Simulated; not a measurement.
# C₆H₁₀: single points with varied inputs

Aim: run C₆H₁₀ under a spread of inputs, and see what each costs and gives.

The runs use an electronic-structure code, Gaussian basis; the settings change from run to run.

**1. The relaxed structure**

The structure was relaxed beforehand with PBE0-D4 in a triple-zeta def2 set.

SMILES `C1C[C@@H]2C[C@@H]2C1`, 16 atoms, charge 0, spin multiplicity 1.

Atoms are counted from 1 here; the program's logs count them from 0.

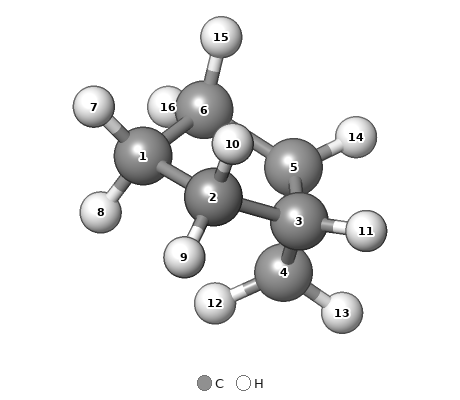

The geometry (carbon grey, hydrogen white); atoms are numbered from 1 in the order of the file.

**2. SVWN5/aug-cc-pVTZ**

Set apart from the defaults: a point charge of 0.50 e beside it.

in.yaml

```yaml
crystal:
  periodic: [false, false, false]
  atoms:
    - {symbol: C, position_ang: [-0.902617, 0.934724, 0.453309]}
    - {symbol: C, position_ang: [0.385292, 0.558778, 1.196669]}
    - {symbol: C, position_ang: [1.020757, -0.514908, 0.343219]}
    - {symbol: C, position_ang: [0.131934, -1.613697, -0.156735]}
    - {symbol: C, position_ang: [0.417277, -0.430664, -1.032125]}
    - {symbol: C, position_ang: [-0.591473, 0.695130, -1.029395]}
    - {symbol: H, position_ang: [-1.218266, 1.959926, 0.654608]}
    - {symbol: H, position_ang: [-1.722625, 0.287635, 0.773481]}
    - {symbol: H, position_ang: [0.191775, 0.237887, 2.224315]}
    - {symbol: H, position_ang: [1.060702, 1.419306, 1.247317]}
    - {symbol: H, position_ang: [2.074321, -0.730992, 0.475208]}
    - {symbol: H, position_ang: [-0.858146, -1.728449, 0.270672]}
    - {symbol: H, position_ang: [0.608801, -2.548743, -0.423253]}
    - {symbol: H, position_ang: [1.025182, -0.584534, -1.915802]}
    - {symbol: H, position_ang: [-0.131955, 1.585795, -1.470768]}
    - {symbol: H, position_ang: [-1.490980, 0.472790, -1.610711]}
basis:
  gaussian: {orbitals: aug-cc-pVTZ, point_charges: [{charge: 0.50, position_ang: [5.625, 0.450, -0.051]}]}
hamiltonian: {xc: {name: SVWN5}}
```

Launch:

```console
> dft run in.yaml --threads 2 --pin off --events-out ev --progress --plain --max-ram 32768MiB --backend cuda --devices 0, --max-vram 18GiB
```

What it wrote:

```text
Functional definition: SVWN5
  name "SVWN5"
  cite "Dirac, Proc. Camb. Phil. Soc. 26, 376 (1930) doi:10.1017/S0305004100016108"
  cite "Slater, Phys. Rev. 81, 385 (1951) doi:10.1103/PhysRev.81.385"
  cite "Vosko, Wilk & Nusair, Can. J. Phys. 58, 1200 (1980) doi:10.1139/p80-159"
  exchange = slater_x
  correlation = vwn5_c
1822 factors; their error is unknown
mean field evaluation 1: about -6300.2225 eV, gradient 1.0e2 eV
mean field evaluation 2: about -6094.0927 eV, gradient 2.8e2 eV
mean field evaluation 4: about -6325.8859 eV, gradient 2.5e1 eV
mean field evaluation 8: about -6327.2100 eV, gradient 1.1e-1 eV
mean field evaluation 16: about -6327.1703 eV, gradient 1.6e-3 eV
mean field -6327.17028424 eV, -232.5192192359 hartree, gradient 1.4e-5 eV, S^2 0.000000; 0 other end points of the search recorded, 0 dependent functions left out
reference -6327.17035574 eV, -232.5192218632 hartree; 23, 23 occupied and 483, 483 virtual orbitals, 1822 factors
Total energy: -6327.17035574 eV, -232.5192218632 hartree
```

Run time: 14 s. Hardware: 1 × H100 (card shared with other runs) with 2 threads of AMD EPYC 7R13, shared host; peak host memory 1.1 GiB.

**3. B97M-V/def2-SVP**

Set apart from the defaults: atoms shaken by 0.08 Å.

in.yaml

```yaml
crystal:
  periodic: [false, false, false]
  atoms:
    - {symbol: C, position_ang: [-0.950446, 1.044204, 0.568028]}
    - {symbol: C, position_ang: [0.442564, 0.497589, 1.185603]}
    - {symbol: C, position_ang: [1.144994, -0.457418, 0.365651]}
    - {symbol: C, position_ang: [0.058203, -1.832267, 0.015042]}
    - {symbol: C, position_ang: [0.446269, -0.400473, -1.029882]}
    - {symbol: C, position_ang: [-0.759089, 0.736881, -1.083521]}
    - {symbol: H, position_ang: [-1.243089, 2.011524, 0.740552]}
    - {symbol: H, position_ang: [-1.740647, 0.347698, 0.663551]}
    - {symbol: H, position_ang: [0.161895, 0.270839, 2.185892]}
    - {symbol: H, position_ang: [1.097313, 1.448871, 1.235953]}
    - {symbol: H, position_ang: [2.119711, -0.714637, 0.428377]}
    - {symbol: H, position_ang: [-0.822761, -1.604129, 0.310288]}
    - {symbol: H, position_ang: [0.550837, -2.419871, -0.377522]}
    - {symbol: H, position_ang: [0.990055, -0.582662, -1.961669]}
    - {symbol: H, position_ang: [-0.127722, 1.476436, -1.442282]}
    - {symbol: H, position_ang: [-1.455242, 0.454369, -1.642624]}
basis:
  gaussian: {orbitals: def2-SVP}
hamiltonian: {xc: {name: B97M-V}}
output: {forces: true}
```

Launch:

```console
> dft run in.yaml --threads 2 --pin off --events-out ev --progress --plain --max-ram 32768MiB --backend cpu
```

What it wrote, cut to the lines that bear on the results:

```text
Functional definition: B97M-V
  name "B97M-V"
  cite "Mardirossian & Head-Gordon, J. Chem. Phys. 142, 074111 (2015) doi:10.1063/1.4907719"
  cite "Becke, J. Chem. Phys. 107, 8554 (1997) doi:10.1063/1.475007"
  cite "Vydrov & Van Voorhis, J. Chem. Phys. 133, 244103 (2010) doi:10.1063/1.3521275"
  # Of w^i u^j: cxij and so on, Table III.
[...]
  gx(w, u) = cx00 + cx01*u + cx02*u^2 + (cx10 + cx11*u)*w
  gss(w, u) = css00 + css02*u^2 + css10*w + (css32*w^3 + css42*w^4)*u^2
  gos(w, u) = cos00 + cos01*u + cos03*u^3 + cos10*w + cos32*w^3*u^2
[...]
      + integral(e_c_pw_mod_opposite_spin*gos(b97_w_opposite, b97_u_opposite)) + vv10(b, c)
1528 factors; their error is unknown
[...]
mean field -6374.11754532 eV, -234.2444992585 hartree, gradient 2.9e-5 eV, S^2 0.000000; 0 other end points of the search recorded, 0 dependent functions left out
[...]
Atom 6 at    -1.243089     2.011524     0.740552 Å, force    -0.526004     2.609691     0.790525 eV/Å
Atom 7 at    -1.740647     0.347698     0.663551 Å, force    -1.215306    -0.706084     1.445248 eV/Å
Atom 8 at     0.161895     0.270839     2.185892 Å, force     0.367050    -0.707027     1.347291 eV/Å
Atom 9 at     1.097313     1.448871     1.235953 Å, force    -0.727801    -1.116471     0.246033 eV/Å
Atom 10 at     2.119711    -0.714637     0.428377 Å, force     3.355725    -0.679075     0.493694 eV/Å
Atom 11 at    -0.822761    -1.604129     0.310288 Å, force    -6.226488     0.353578     2.222958 eV/Å
Atom 12 at     0.550837    -2.419871    -0.377522 Å, force     8.190692   -12.150776    -6.813259 eV/Å
Atom 13 at     0.990055    -0.582662    -1.961669 Å, force    -0.034140    -0.211627     0.143589 eV/Å
Atom 14 at    -0.127722     1.476436    -1.442282 Å, force     0.515486     2.337465    -1.390157 eV/Å
Atom 15 at    -1.455242     0.454369    -1.642624 Å, force    -6.822202    -2.279641    -4.806216 eV/Å
Dipole moment:     0.022368     0.136243    -0.055923 e Å
```

It took 8 s on 2 threads of AMD EPYC 7R13, shared host; peak memory 0.28 GiB.

Largest force 16.292 eV/Å, dipole 0.72 D.

**4. PBE-QIDH/aug-pcseg-2**

This run has atoms shaken by 0.08 Å.

in.yaml

```yaml
crystal:
  periodic: [false, false, false]
  atoms:
    - {symbol: C, position_ang: [-0.818829, 0.961752, 0.429707]}
    - {symbol: C, position_ang: [0.429050, 0.414718, 1.168556]}
    - {symbol: C, position_ang: [1.084074, -0.440338, 0.333232]}
    - {symbol: C, position_ang: [0.264364, -1.562784, -0.104813]}
    - {symbol: C, position_ang: [0.483091, -0.452065, -1.038546]}
    - {symbol: C, position_ang: [-0.615799, 0.829316, -0.874792]}
    - {symbol: H, position_ang: [-1.114731, 1.771086, 0.561369]}
    - {symbol: H, position_ang: [-1.639482, 0.301480, 0.686346]}
    - {symbol: H, position_ang: [0.186553, 0.383038, 2.293487]}
    - {symbol: H, position_ang: [1.112838, 1.557240, 1.227765]}
    - {symbol: H, position_ang: [2.165623, -0.784530, 0.387563]}
    - {symbol: H, position_ang: [-0.887583, -1.677853, 0.293869]}
    - {symbol: H, position_ang: [0.533914, -2.685243, -0.441586]}
    - {symbol: H, position_ang: [1.098084, -0.558040, -2.020216]}
    - {symbol: H, position_ang: [-0.207707, 1.617699, -1.571297]}
    - {symbol: H, position_ang: [-1.352506, 0.367624, -1.695138]}
basis:
  gaussian: {orbitals: aug-pcseg-2}
hamiltonian: {xc: {name: PBE-QIDH}}
output: {forces: true}
```

Launch:

```console
> dft run in.yaml --threads 2 --pin off --events-out ev --progress --plain --max-ram 32768MiB --backend cuda --devices 0, --max-vram 18GiB
```

What it wrote, cut to the lines that bear on the results:

```text
Functional definition: PBE-QIDH
  name "PBE-QIDH"
  cite "Brémond, Sancho-García, Pérez-Jiménez & Adamo, J. Chem. Phys. 141, 031101 (2014) doi:10.1063/1.4890314"
  cite "Perdew, Burke & Ernzerhof, Phys. Rev. Lett. 77, 3865 (1996) doi:10.1103/PhysRevLett.77.3865"
[...]
2990 factors; integrals over basis functions are off by at most 9.0e-4 eV
[...]
mean field -6362.15512905 eV, -233.8048885689 hartree, gradient 5.2e-6 eV, S^2 0.000000; 0 other end points of the search recorded, 1 dependent functions left out
6 core orbitals not correlated: weight in the atoms' cores, before any rotation towards them, 1.000 or more for the frozen orbitals, at most 0.000 for the correlated occupied ones
reference -6362.15515258 eV, -233.8048894336 hartree; 17, 17 occupied and 482, 482 virtual orbitals, 2990 factors
second order -31.80691493 eV of doubles, -0.00000000 eV of singles
[...]
Atom 6 at    -1.114731     1.771086     0.561369 Å, force    -4.127533    13.181566     3.591652 eV/Å
Atom 7 at    -1.639482     0.301480     0.686346 Å, force    -0.250909    -0.082406     0.360205 eV/Å
Atom 8 at     0.186553     0.383038     2.293487 Å, force     0.677954    -1.191183    -1.883659 eV/Å
Atom 9 at     1.112838     1.557240     1.227765 Å, force    -1.429839    -3.268848    -0.161695 eV/Å
Atom 10 at     2.165623    -0.784530     0.387563 Å, force    -1.448220     1.220157     0.423513 eV/Å
Atom 11 at    -0.887583    -1.677853     0.293869 Å, force     3.135219     0.526176    -0.777184 eV/Å
Atom 12 at     0.533914    -2.685243    -0.441586 Å, force     0.159197     3.084947     1.089697 eV/Å
Atom 13 at     1.098084    -0.558040    -2.020216 Å, force    -1.241475     0.233739     2.184143 eV/Å
Atom 14 at    -0.207707     1.617699    -1.571297 Å, force     0.036424    -0.231638     1.659295 eV/Å
Atom 15 at    -1.352506     0.367624    -1.695138 Å, force     0.256392     1.248279     2.547476 eV/Å
Dipole moment:    -0.036207     0.004740    -0.033374 e Å
```

It took 13 s on 1 × H100 (card shared with other runs) with 2 threads of AMD EPYC 7R13, shared host; peak host memory 4.3 GiB.

Largest force 14.445 eV/Å, dipole 0.24 D.

**5. B2GP-PLYP/x2c-TZVPPall**

Set apart from the defaults: multiplicity 3.

in.yaml

```yaml
crystal:
  periodic: [false, false, false]
  atoms:
    - {symbol: C, position_ang: [-0.902617, 0.934724, 0.453309]}
    - {symbol: C, position_ang: [0.385292, 0.558778, 1.196669]}
    - {symbol: C, position_ang: [1.020757, -0.514908, 0.343219]}
    - {symbol: C, position_ang: [0.131934, -1.613697, -0.156735]}
    - {symbol: C, position_ang: [0.417277, -0.430664, -1.032125]}
    - {symbol: C, position_ang: [-0.591473, 0.695130, -1.029395]}
    - {symbol: H, position_ang: [-1.218266, 1.959926, 0.654608]}
    - {symbol: H, position_ang: [-1.722625, 0.287635, 0.773481]}
    - {symbol: H, position_ang: [0.191775, 0.237887, 2.224315]}
    - {symbol: H, position_ang: [1.060702, 1.419306, 1.247317]}
    - {symbol: H, position_ang: [2.074321, -0.730992, 0.475208]}
    - {symbol: H, position_ang: [-0.858146, -1.728449, 0.270672]}
    - {symbol: H, position_ang: [0.608801, -2.548743, -0.423253]}
    - {symbol: H, position_ang: [1.025182, -0.584534, -1.915802]}
    - {symbol: H, position_ang: [-0.131955, 1.585795, -1.470768]}
    - {symbol: H, position_ang: [-1.490980, 0.472790, -1.610711]}
basis:
  gaussian: {orbitals: x2c-TZVPPall}
magnetization: {spin_polarized: true, initial_magnetization: 2}
hamiltonian: {xc: {name: B2GP-PLYP}}
output: {forces: true}
```

Same command.

What it wrote, cut to the lines that bear on the results:

```text
Functional definition: B2GP-PLYP
  name "B2GP-PLYP"
  cite "Karton, Tarnopolsky, Lamère, Schatz & Martin, J. Phys. Chem. A 112, 12868 (2008) doi:10.1021/jp801805p"
  cite "Becke, Phys. Rev. A 38, 3098 (1988) doi:10.1103/PhysRevA.38.3098"
  cite "Lee, Yang & Parr, Phys. Rev. B 37, 785 (1988) doi:10.1103/PhysRevB.37.785"
[...]
1905 factors; integrals over basis functions are off by at most 1.0e-3 eV
[...]
a density is far from that of the atoms, so the factors are made again for it
1940 factors; integrals over basis functions are off by at most 9.8e-4 eV
[...]
mean field -6362.75524033 eV, -233.8269422518 hartree, gradient 9.9e-6 eV, S^2 2.013029; 7 other end points of the search recorded, 0 dependent functions left out
[...]
Atom 6 at    -1.218266     1.959926     0.654608 Å, force     0.127401     0.224861    -0.042129 eV/Å
Atom 7 at    -1.722625     0.287635     0.773481 Å, force     0.080234     0.168841    -0.024864 eV/Å
Atom 8 at     0.191775     0.237887     2.224315 Å, force     0.308304    -0.320269     0.018908 eV/Å
Atom 9 at     1.060702     1.419306     1.247317 Å, force     0.223298     0.212000     0.005067 eV/Å
Atom 10 at     2.074321    -0.730992     0.475208 Å, force     1.129856     0.029933    -0.581360 eV/Å
Atom 11 at    -0.858146    -1.728449     0.270672 Å, force     0.124506     0.601981    -0.017758 eV/Å
Atom 12 at     0.608801    -2.548743    -0.423253 Å, force     1.014732    -0.335632    -0.465808 eV/Å
Atom 13 at     1.025182    -0.584534    -1.915802 Å, force     1.193992     0.020980    -0.435192 eV/Å
Atom 14 at    -0.131955     1.585795    -1.470768 Å, force     0.157231     0.221223    -0.145502 eV/Å
Atom 15 at    -1.490980     0.472790    -1.610711 Å, force     0.180804    -0.302470    -0.271667 eV/Å
Dipole moment:    -0.601190    -0.151440     0.254518 e Å
```

Wall time 27 s (1 × H100 (card shared with other runs) with 2 threads of AMD EPYC 7R13, shared host); peak host memory 2 GiB.

Largest force 5.770 eV/Å, dipole 3.22 D, ⟨S²⟩ 2.013.

**6. r2SCAN0/ANO-RCC-VTZP**

Set apart from the defaults: charge -1, multiplicity 2, atoms shaken by 0.03 Å.

in.yaml

```yaml
crystal:
  periodic: [false, false, false]
  atoms:
    - {symbol: C, position_ang: [-0.848931, 1.025285, 0.467474]}
    - {symbol: C, position_ang: [0.394231, 0.563138, 1.242362]}
    - {symbol: C, position_ang: [0.990543, -0.543833, 0.356984]}
    - {symbol: C, position_ang: [0.106005, -1.622997, -0.144299]}
    - {symbol: C, position_ang: [0.390530, -0.456249, -1.090957]}
    - {symbol: C, position_ang: [-0.557759, 0.675190, -1.091316]}
    - {symbol: H, position_ang: [-1.147102, 1.966754, 0.635660]}
    - {symbol: H, position_ang: [-1.778886, 0.260106, 0.727750]}
    - {symbol: H, position_ang: [0.181081, 0.268697, 2.254911]}
    - {symbol: H, position_ang: [1.095345, 1.473392, 1.214579]}
    - {symbol: H, position_ang: [2.126776, -0.725291, 0.463961]}
    - {symbol: H, position_ang: [-0.817102, -1.762231, 0.304901]}
    - {symbol: H, position_ang: [0.600633, -2.508933, -0.402258]}
    - {symbol: H, position_ang: [1.031836, -0.609849, -1.952181]}
    - {symbol: H, position_ang: [-0.136039, 1.529298, -1.477952]}
    - {symbol: H, position_ang: [-1.499582, 0.471321, -1.605753]}
basis:
  gaussian: {orbitals: ANO-RCC-VTZP}
total_charge: -1
magnetization: {spin_polarized: true, initial_magnetization: 1}
hamiltonian: {xc: {name: r2SCAN0}}
```

Launched as before.

What it wrote, cut to the lines that bear on the results:

```text
Functional definition: r2SCAN0
  name "r2SCAN0"
  cite "Bursch, Neugebauer, Ehlert & Grimme, J. Chem. Phys. 156, 134105 (2022) doi:10.1063/5.0086040"
  cite "Furness, Kaplan, Ning, Perdew & Sun, J. Phys. Chem. Lett. 11, 8208 (2020) doi:10.1021/acs.jpclett.0c02405"
  cite "Furness, Kaplan, Ning, Perdew & Sun, J. Phys. Chem. Lett. 11, 9248 (2020) doi:10.1021/acs.jpclett.0c03077"
  parent r2scan
[...]
1920 factors; their error is unknown
[...]
mean field -6383.15795029 eV, -234.5767280133 hartree, gradient 7.2e-6 eV, S^2 0.750215; 10 other end points of the search recorded, 0 dependent functions left out
reference -6383.15798270 eV, -234.5767292042 hartree; 24, 23 occupied and 296, 297 virtual orbitals, 1920 factors
Total energy: -6383.15798270 eV, -234.5767292042 hartree
Relativity: scalar
```

Wall time 24 s (1 × H100 (card shared with other runs) with 2 threads of AMD EPYC 7R13, shared host); peak host memory 1.1 GiB.

⟨S²⟩ 0.750.

**7. rPW86-PBE/pcseg-2**

This run has density fitting with cc-pVTZ-jkfit, D3(BJ) with three-body dispersion.

in.yaml

```yaml
crystal:
  periodic: [false, false, false]
  atoms:
    - {symbol: C, position_ang: [-0.902617, 0.934724, 0.453309]}
    - {symbol: C, position_ang: [0.385292, 0.558778, 1.196669]}
    - {symbol: C, position_ang: [1.020757, -0.514908, 0.343219]}
    - {symbol: C, position_ang: [0.131934, -1.613697, -0.156735]}
    - {symbol: C, position_ang: [0.417277, -0.430664, -1.032125]}
    - {symbol: C, position_ang: [-0.591473, 0.695130, -1.029395]}
    - {symbol: H, position_ang: [-1.218266, 1.959926, 0.654608]}
    - {symbol: H, position_ang: [-1.722625, 0.287635, 0.773481]}
    - {symbol: H, position_ang: [0.191775, 0.237887, 2.224315]}
    - {symbol: H, position_ang: [1.060702, 1.419306, 1.247317]}
    - {symbol: H, position_ang: [2.074321, -0.730992, 0.475208]}
    - {symbol: H, position_ang: [-0.858146, -1.728449, 0.270672]}
    - {symbol: H, position_ang: [0.608801, -2.548743, -0.423253]}
    - {symbol: H, position_ang: [1.025182, -0.584534, -1.915802]}
    - {symbol: H, position_ang: [-0.131955, 1.585795, -1.470768]}
    - {symbol: H, position_ang: [-1.490980, 0.472790, -1.610711]}
basis:
  gaussian: {orbitals: pcseg-2, fitting: {mean_field: cc-pVTZ-jkfit}}
hamiltonian: {xc: {name: rPW86-PBE}, dispersion: d3bjatm}
```

Same command.

What it wrote:

```text
Functional definition: rPW86-PBE
  name "rPW86-PBE"
  cite "Murray, Lee & Langreth, J. Chem. Theory Comput. 5, 2754 (2009) doi:10.1021/ct900365q"
  cite "Perdew, Burke & Ernzerhof, Phys. Rev. Lett. 77, 3865 (1996) doi:10.1103/PhysRevLett.77.3865"
  parent pbe
  exchange = rpw86_x
  correlation = pbe_c
774 factors; integrals over basis functions are off by at most 7.8e-1 eV
mean field evaluation 1: about -6378.3257 eV, gradient 9.7e1 eV
mean field evaluation 2: about -6292.6473 eV, gradient 2.1e2 eV
mean field evaluation 4: about -6401.3474 eV, gradient 1.5e1 eV
mean field evaluation 8: about -6401.8599 eV, gradient 3.5e-1 eV
mean field evaluation 16: about -6401.8602 eV, gradient 5.4e-5 eV
mean field -6401.86016875 eV, -235.2640218648 hartree, gradient 5.4e-5 eV, S^2 0.000000; 0 other end points of the search recorded, 0 dependent functions left out
reference -6401.86031164 eV, -235.2640271162 hartree; 23, 23 occupied and 297, 297 virtual orbitals, 774 factors
Total energy: -6402.23394506 eV, -235.2777578908 hartree
```

Wall time 8 s (1 × H100 (card shared with other runs) with 2 threads of AMD EPYC 7R13, shared host); peak host memory 0.83 GiB.

**8. wB97X/pcseg-2**

This run has finite nuclei, high accuracy.

in.yaml: that of step 7 with these lines changed.

```diff
@@ -20,3 +20,5 @@
 basis:
-  gaussian: {orbitals: pcseg-2, fitting: {mean_field: cc-pVTZ-jkfit}}
-hamiltonian: {xc: {name: rPW86-PBE}, dispersion: d3bjatm}
+  gaussian: {orbitals: pcseg-2, nuclear_model: gaussian}
+hamiltonian: {xc: {name: wB97X}}
+accuracy: high
+output: {forces: true}
```

Launched as before.

What it wrote, cut to the lines that bear on the results:

```text
Functional definition: wB97X
  name "wB97X"
  cite "Chai & Head-Gordon, J. Chem. Phys. 128, 084106 (2008) doi:10.1063/1.2834918"
  cite "Becke, J. Chem. Phys. 107, 8554 (1997) doi:10.1063/1.475007"
[...]
  # The coefficients of nought are those of the uniform gas.
[...]
      + exact_x_lr(omega)
[...]
      + integral(e_c_pw_opposite_spin*poly(b97_u_opposite, 1, cos1, cos2, cos3, cos4))
6022 factors; integrals over basis functions are off by at most 3.0e-8 eV
575 factors; integrals over basis functions are off by at most 2.3e-9 eV
[...]
mean field -6385.37957099 eV, -234.6583710681 hartree, gradient 4.7e-8 eV, S^2 0.000000; 0 other end points of the search recorded, 0 dependent functions left out
[...]
reference -6385.37956627 eV, -234.6583708948 hartree; 23, 23 occupied and 297, 297 virtual orbitals, 6022 factors
Total energy: -6385.37956627 eV, -234.6583708948 hartree
[...]
Atom 6 at    -1.218266     1.959926     0.654608 Å, force     0.024524    -0.062788    -0.014607 eV/Å
Atom 7 at    -1.722625     0.287635     0.773481 Å, force     0.048028     0.044310    -0.018360 eV/Å
Atom 8 at     0.191775     0.237887     2.224315 Å, force     0.012542     0.015007    -0.074167 eV/Å
Atom 9 at     1.060702     1.419306     1.247317 Å, force    -0.048761    -0.057571    -0.006258 eV/Å
Atom 10 at     2.074321    -0.730992     0.475208 Å, force    -0.072437     0.013931    -0.010846 eV/Å
Atom 11 at    -0.858146    -1.728449     0.270672 Å, force     0.061776    -0.002594    -0.027265 eV/Å
Atom 12 at     0.608801    -2.548743    -0.423253 Å, force    -0.033772     0.058496     0.018402 eV/Å
Atom 13 at     1.025182    -0.584534    -1.915802 Å, force    -0.040538     0.009478     0.061852 eV/Å
Atom 14 at    -0.131955     1.585795    -1.470768 Å, force    -0.031061    -0.060042     0.034079 eV/Å
Atom 15 at    -1.490980     0.472790    -1.610711 Å, force     0.063587     0.007881     0.042165 eV/Å
Dipole moment:     0.018708     0.035941    -0.006007 e Å
```

Run time: 24 s. Hardware: 1 × H100 (card shared with other runs) with 2 threads of AMD EPYC 7R13, shared host; peak host memory 1.6 GiB.

Largest force 0.215 eV/Å, dipole 0.20 D.

[end of part 1 of 2]
